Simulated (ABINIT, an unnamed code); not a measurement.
# Al2O3 (R-3): G0W0 with ABINIT, start to end, part 2 of 2

Aim: the G0W0 gap of Al2O3 (R-3) on LDA, step by step.

ABINIT 10.8.3; LDA and many-body steps on it, plane waves. Known limits of the many-body steps: not at the basis limit; coarse k mesh.

So far. Step 2 (Ground state): The gap is indirect, with the least direct gap 0.017 eV higher. Step 3 (Empty states on the mesh, 2×2×2 mesh, 184 bands): On this mesh the gap is 6.045 eV.

**4. Screening, 2×2×2 mesh, 168 bands, screening to 176.9 eV**

The RPA dielectric matrix is built and inverted for each q.

This step: RPA screening on LDA, plane waves, norm-conserving pseudopotentials.

run.abi

```
acell 3*1.0 Angstrom
rprim 
  2.398800013908 1.384947833785 4.462708699993
  -2.398800013908 1.384947833785 4.462708699993
  0.000000000000 -2.769895667501 4.462708700014
ntypat 2
znucl 13 8
natom 10
typat 1 1 1 1 2 2 2 2 2 2
xred 
  0.000000000000 0.000000000000 0.000000000000
  0.500000000000 0.500000000000 0.500000000000
  0.693198150000 0.693198150000 0.693198150000
  0.306801850000 0.306801850000 0.306801850000
  0.396037710000 0.107972520000 0.720361470000
  0.892027480000 0.279638530000 0.603962290000
  0.279638530000 0.603962290000 0.892027480000
  0.720361470000 0.396037710000 0.107972520000
  0.107972520000 0.720361470000 0.396037710000
  0.603962290000 0.892027480000 0.279638530000
pp_dirpath "pseudos"
pseudos "Al.upf, O.upf"
ecut 36
ngkpt 2 2 2
nshiftk 1
shiftk 0 0 0
kptopt 1
chksymbreak 0
istwfk *1
occopt 1
irdwfk 1
optdriver 3
nband 168
ecuteps 6.5
inclvkb 2
awtr 1
symchi 1
indata_prefix "in"
outdata_prefix "out"
tmpdata_prefix "tmp"
```

Started as:

```console
OMP_NUM_THREADS=1 mpirun -n 4 abinit run.abi > log
```

Numbers of over 12 decimals in the logs are rounded to 6 here.

What it wrote:

```text
.Version 10.8.3 of ABINIT. v10.8.2 released Aug 2026.

 Symmetries : space group R-3 (#148); Bravais hR (rhombohedral)
[... echo of the input left out ...]
== DATASET  1 ==================================================================
-   mpi_nproc: 4, omp_nthreads: 1 (-1 if OMP is not activated)

--- !DatasetInfo
iteration_state: {dtset: 1, }
dimensions: {natom: 10, nkpt: 4, mband: 168, nsppol: 1, nspinor: 1, nspden: 1, mpw: 6226, }
cutoff_energies: {ecut:  36.0, pawecutdg:  -1.0, }
electrons: {nelect:   4.80000000E+01, charge:   0.00000000E+00, occopt:   1.00000000E+00, tsmear:   1.00000000E-02, }

 SCREENING: Calculation of the susceptibility and dielectric matrices

 Based on a program developped by R.W. Godby, V. Olevano, G. Onida, and L. Reining.
 Incorporated in ABINIT by V. Olevano, G.-M. Rignanese, and M. Torrent.
.Using double precision arithmetic ; gwpc =  8

[... cell and pseudopotentials left out ...]
--------------------------------------------------------------------------------

 ==== K-mesh for the wavefunctions ====
 Number of points in the irreducible wedge :     4
[... list of points left out ...]
 Together with  6 symmetry operations and time-reversal symmetry
 yields     8 points in the full Brillouin Zone.

 ==== Q-mesh for the screening function ====
 Number of points in the irreducible wedge :     4
[... list of points left out ...]
 Together with  6 symmetry operations and time-reversal symmetry
 yields     8 points in the full Brillouin Zone.

 setmesh: FFT mesh size selected  =    40x   40x   40
          total number of points  =        64000

 vcoul_init : cutoff-mode = AUXILIARY_FUNCTION
 q-points for optical limit:   1
     1)      0.000010    0.000020    0.000030

- screening: taking advantage of time-reversal symmetry
- Maximum band index for partially occupied states nbvw = 24
- Remaining bands to be divided among processors   nbcw = 144
- Number of bands treated by each node ~36

 Number of electrons calculated from density =   48.0000; Expected =   48.0000
 average of density, n =  0.079959
 r_s =    1.4400
 omega_plasma =   27.2765 [eV]

 calculating chi0 at frequencies [eV] :
  1    0.000000E+00    0.000000E+00
  2    0.000000E+00    2.727654E+01

--------------------------------------------------------------------------------
  q-point number  1        q = ( 0.000000, 0.000000, 0.000000) [r.l.u.]
--------------------------------------------------------------------------------
[... chi0 elements left out ...]
 For q-point:  0.000010 0.000020 0.000030
  dielectric constant =   3.0256
  dielectric constant without local fields =   3.2933

  Average fulfillment of the sum rule on Im[epsilon] for q-point    1 :     64.48  [%]
[... wings left out ...]
  q-point number  2        q = ( 0.500000, 0.000000, 0.000000) [r.l.u.]
--------------------------------------------------------------------------------
[... chi0 elements left out ...]
  Average fulfillment of the sum rule on Im[epsilon] for q-point    2 :     69.47  [%]

 [... 2 further q-points ...]
```

Numbers from this step:

```yaml
eps_infinity_with_local_fields_on_this_mesh_along_the_program_s_q_direction: 3.026
the_same_without_local_fields: 3.293
plasma_frequency: 27.28 eV
plane_waves_in_the_screening_matrix: 477
```

Local fields lower ε∞ by 8 %. On a Γ-centred mesh this coarse the value itself is usually too large, while a short band sum pulls it down.

**5. Self-energy, 2×2×2 mesh, 168 bands, screening to 176.9 eV**

The self-energy is evaluated for the states that the input lists, and the levels follow from it, in one-shot runs by the linearised quasiparticle equation.

This step: G0W0 on LDA, plane waves, norm-conserving pseudopotentials.

Edit run.abi of step 4 so:

```diff
@@ -31,8 +31,15 @@
 irdwfk 1
-optdriver 3
+optdriver 4
 nband 168
+gwcalctyp 0
+ecutsigx 36
+symsigma 1
+nkptgw 1
+kptgw 
+  0.0000000000 0.0000000000 0.0000000000
+bdgw 
+  23 26
 ecuteps 6.5
-inclvkb 2
-awtr 1
-symchi 1
+irdscr 1
+ppmodel 1
 indata_prefix "in"
```

What it wrote:

```text
.Version 10.8.3 of ABINIT. v10.8.2 released Aug 2026.

 Symmetries : space group R-3 (#148); Bravais hR (rhombohedral)
[... echo of the input left out ...]
== DATASET  1 ==================================================================
-   mpi_nproc: 4, omp_nthreads: 1 (-1 if OMP is not activated)

--- !DatasetInfo
iteration_state: {dtset: 1, }
dimensions: {natom: 10, nkpt: 4, mband: 168, nsppol: 1, nspinor: 1, nspden: 1, mpw: 6226, }
cutoff_energies: {ecut:  36.0, pawecutdg:  -1.0, }
electrons: {nelect:   4.80000000E+01, charge:   0.00000000E+00, occopt:   1.00000000E+00, tsmear:   1.00000000E-02, }

 SIGMA: Calculation of the GW corrections

 Based on a program developped by R.W. Godby, V. Olevano, G. Onida, and L. Reining.
 Incorporated in ABINIT by V. Olevano, G.-M. Rignanese, and M. Torrent.
.Using double precision arithmetic ; gwpc =  8

[... cell and pseudopotentials left out ...]
--------------------------------------------------------------------------------

 ==== K-mesh for the wavefunctions ====
 Number of points in the irreducible wedge :     4
[... list of points left out ...]
 Together with  6 symmetry operations and time-reversal symmetry
 yields     8 points in the full Brillouin Zone.

 ==== Q-mesh for screening function ====
 Number of points in the irreducible wedge :     4
[... list of points left out ...]
 Together with  6 symmetry operations and time-reversal symmetry
 yields     8 points in the full Brillouin Zone.

 vcoul_init : cutoff-mode = AUXILIARY_FUNCTION
 q-points for optical limit:   1
     1)      0.000010    0.000020    0.000030
 setmesh: FFT mesh size selected  =    54x   54x   54
          total number of points  =       157464

 Number of electrons calculated from density =   48.0000; Expected =   48.0000
 average of density, n =  0.079959
 r_s =    1.4400
 omega_plasma =   27.2765 [eV]

 === KS Band Gaps ===
  >>>> For spin  1
   Minimum direct gap =   6.0449 [eV], located at k-point      :   0.0000  0.0000  0.0000
   Fundamental gap    =   6.0449 [eV], Top of valence bands at :   0.0000  0.0000  0.0000
                                       Bottom of conduction at :   0.0000  0.0000  0.0000
 SIGMA fundamental parameters:
 PLASMON POLE MODEL  1
 number of plane-waves for SigmaX                 6209
 number of plane-waves for SigmaC and W            477
 number of plane-waves for wavefunctions          6209
 number of bands                                   168
 number of independent spin polarizations            1
 number of spinorial components                      1
 number of k-points in IBZ                           4
 number of q-points in IBZ                           4
 number of symmetry operations                       6
 number of k-points in BZ                            8
 number of q-points in BZ                            8
 number of frequencies for dSigma/dE                 9
 frequency step for dSigma/dE [eV]                0.25
 number of omega for Sigma on real axis              0
 max omega for Sigma on real axis  [eV]           0.00
 zcut for avoiding poles [eV]                     0.10

 EPSILON^-1 parameters (SCR file):
 dimension of the eps^-1 matrix on file            477
 dimension of the eps^-1 matrix used               477
 number of plane-waves for wavefunctions          6209
 number of bands                                   168
 number of q-points in IBZ                           4
 number of frequencies                               2
 number of real frequencies                          1
 number of imag frequencies                          1

 matrix elements of self-energy operator (all in [eV])

 Perturbative Calculation

--- !SelfEnergy_ee
iteration_state: {dtset: 1, }
kpoint     : [   0.000,    0.000,    0.000, ]
spin       : 1
KS_gap     :    6.045
QP_gap     :    8.480
Delta_QP_KS:    2.435
data: !SigmaeeData |
     Band     E0 <VxcDFT>   SigX SigC(E0)      Z dSigC/dE  Sig(E)    E-E0       E
       23   4.754 -20.034 -25.114   4.099   0.817  -0.224 -20.835  -0.801   3.953
       24   4.754 -20.034 -25.114   4.099   0.817  -0.224 -20.835  -0.801   3.953
       25  10.799 -13.603  -8.392  -3.302   0.856  -0.169 -11.970   1.634  12.433
       26  13.646 -11.983  -6.257  -3.662   0.861  -0.162 -10.206   1.777  15.423

== END DATASET(S) ==============================================================
================================================================================

 -outvars: echo values of variables after computation  --------
           etotal      0.0000000000E+00
            nband         168
             nkpt           4
          spgroup         148
 [... the other variables as echoed above ...]

 Calculation completed.
```

Numbers from this step:

- G0W0 gap on the points computed: 8.48 eV
- starting gap on the mesh: 6.045 eV
- k of the valence top: 0, 0, 0
- k of the conduction bottom: 0, 0, 0
- Z at the valence top: 0.817
- Z at the conduction bottom: 0.856
- least direct G0W0 gap on the computed points: 8.48 eV

The gap on the mesh goes from 6.04 eV to 8.48 eV, a correction of +2.44 eV.

Limits: finite bands, cutoff and mesh; coarse k mesh. v1 is the top filled band, c1 the lowest empty one. The levels before and after the correction (eV, zero at the valence-band top of each column):

```csv
,conduction bottom,valence top
Kohn-Sham,6.04,0.00
G0W0,8.48,0.00
```

```csv
,level,energy (eV)
Kohn-Sham,Γ v2-v1,0.000
Kohn-Sham,Γ c1,6.045
Kohn-Sham,Γ c2,8.892
G0W0,Γ v2-v1,0.000
G0W0,Γ c1,8.480
G0W0,Γ c2,11.470
```

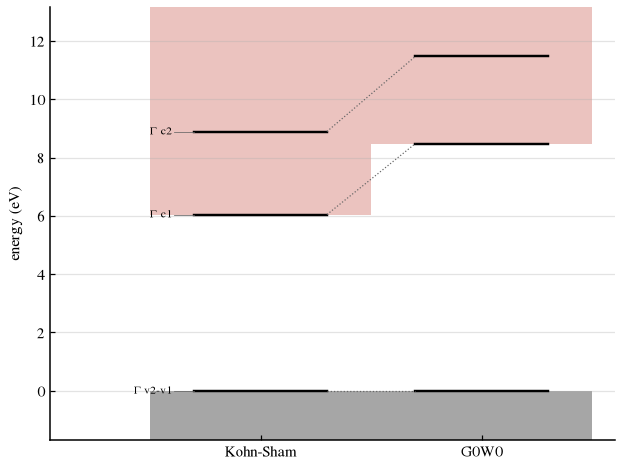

Levels before and after the correction. Shaded: valence and conduction bands.

**7. Results**

* LDA gap: 6.03 eV, indirect (only 17 meV under the direct gap)
* G0W0 gap on the mesh: 8.48 eV
* GW settings: 2×2×2 mesh, 168 bands, screening to 176.9 eV, Godby-Needs plasmon pole
* known limits: not at the basis limit; coarse k mesh

G0W0 moves the gap on the mesh from 6.04 eV to 8.48 eV (+2.44 eV), with Z of 0.82 and 0.86 at the edges. Local fields lower the RPA ε∞ on this mesh from 3.29 to 3.03; a Γ-centred mesh this coarse tends to raise both, most where the direct gap is narrow, while a short band sum lowers them. Only 1 of the mesh's irreducible points was corrected, so a valley elsewhere could overtake. The dearest step here is «ground state». Bands and cutoff are finite, so the gap is not at the basis limit. The miss can reach some tenths of an eV and take either sign; the mesh is an error of its own. In the G0W0 run levels were corrected at 1 k point alone, so a gap called «on the mesh» is the least over those, and an edge elsewhere would be missed. The 2×2×2 mesh is coarse for this cell, which bears on the long-range parts of exchange and screening.

[Paths, hosts, dates, memory and timing lines, banners, echoed tables and standing remarks are left out of the program output.]

[Logs are printed without paths, hosts, clocks, repeated set-up lines and the standing remarks that a program may print on its own settings, such as how far it seeks lower states.]

[Runs of the session that timed out or met a known fault of the program may be left out.]

[Hosts, paths, dates, database ids (printed as entryN), source tags and the programs' standing remarks are cut or masked in the printed files.]

[G0W0 gaps are taken among the corrected bands and points alone; a level outside them can change the order at an edge.]

[Where the unnamed code stands beside ABINIT at settings called matched, ABINIT's density can come from a denser mesh and the files from another edition; pairs whose starting gaps differed by over 0.03 eV were left out, so agreement reads better than it is.]
